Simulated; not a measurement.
# Ga3BSb2: the cost of one run

Computed with an electronic-structure code (DFT PBE, scalar-relativistic, plane waves, PAW, unless a step's input says otherwise).

### Step 1. The structure to begin with

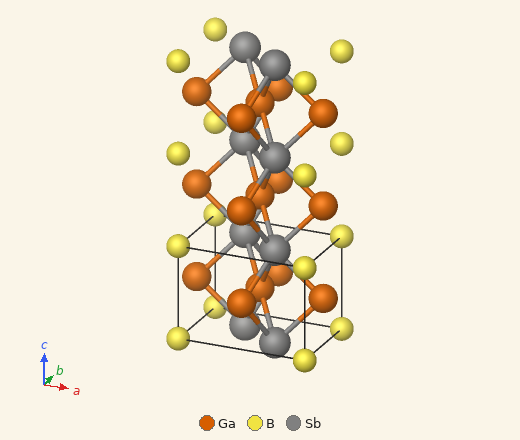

Start, viewed slightly off an axis; gallium orange, boron yellow, antimony grey. 1×1×3 cells are drawn. Atoms on the faces are drawn again on the opposite ones.

Coordinates:

```
Ga B Sb
1.0
     6.28626    0.00000    0.00000
    -3.14313    5.44406    0.00000
     0.00000    0.00000    3.45238
Ga B Sb
3 1 2
Direct
  0.00000 0.50000 0.50000
  0.50000 0.00000 0.50000
  0.50000 0.50000 0.50000
  0.00000 0.00000 0.00000
  0.66667 0.33333 0.00000
  0.33333 0.66667 0.00000
```

The cell is invented: species swapped into a database cell of LuB2Os3 (P6/mmm, No. 191), with B on the Lu sites, Sb on the B sites and Ga on the Os sites. Lengths come from tabulated atomic sizes and are only a guess.

### Step 2. Probe: one point on a coarse mesh

Contents of input.yaml:

```yaml
crystal:
  lattice:
    - [6.28625757, 0.0, 0.0]
    - [-3.14312878, 5.44405875, 0.0]
    - [0.0, 0.0, 3.45237682]
  atoms:
    - { symbol: Ga, position: [0.0, 0.5, 0.5] }
    - { symbol: Ga, position: [0.5, 0.0, 0.5] }
    - { symbol: Ga, position: [0.5, 0.5, 0.5] }
    - { symbol: B, position: [0.0, 0.0, 0.0] }
    - { symbol: Sb, position: [0.66666667, 0.33333333, 0.0] }
    - { symbol: Sb, position: [0.33333333, 0.66666667, 0.0] }
basis:
  ecutwfc: 420
kpoints:
  mp_grid: { grid: [3, 3, 6] }
hamiltonian:
  xc: pbe
scf:
  occupations: { method: gaussian, width: 0.1 }
  lower_state_search: "off"
output:
  forces: true
  stress: true
  eigenvalues: true
```

Launch:

```
dft run input.yaml --threads 1 --pin off --max-ram 2560MiB --backend cpu --events-out ev --progress --plain --runs-dir out
```

What time and memory should one allow on 1 thread of AMD EPYC 9R45 (Zen 5), shared host?

About 1.7 s, with a peak of 0.45 GiB.
